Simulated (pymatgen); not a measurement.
# Powder pattern of CeRuSi₃

CeRuSi₃ is tetragonal, space group I4mm (No. 107). The neutron powder pattern was calculated from the crystal structure from 0° to 85° for neutrons of 1.622 Å (kinematic theory, the nuclei alone scatter, B factors of 0.6 to 1.0 Å²). Lines under 0.5 % of the strongest are left out.

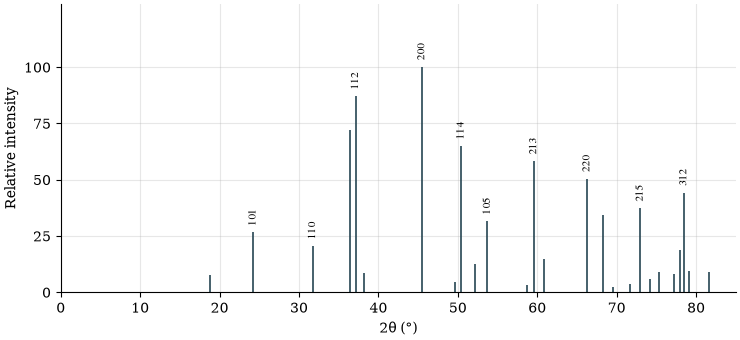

## Exercises

1. Which spacing of lattice planes gives the strongest line?
2. (200) stands at 45.46° and (008) at 81.57°. What are a and c of this tetragonal cell?
3. Where would the line at 50.41° stand with neutrons of 1.15 Å?

## Answers

1. d = λ / (2 sin θ) = 1.6220 / (2 × sin 22.730°) = 2.099 Å; the planes are (200).
2. (200) gives a = d√(h² + k²) = 2.099 × 2.000 = 4.20 Å; (008) gives c = 8d = 8 × 1.242 = 9.94 Å.
3. The spacing stays at 1.905 Å, so sin θ = 1.15 / (2 × 1.905) = 0.3020 and 2θ = 35.1°.

Measured cost: 1.8 s on 1 thread of AMD EPYC 9R45 (Zen 5), shared host (pymatgen, neutron powder pattern, CeSi3Ru).
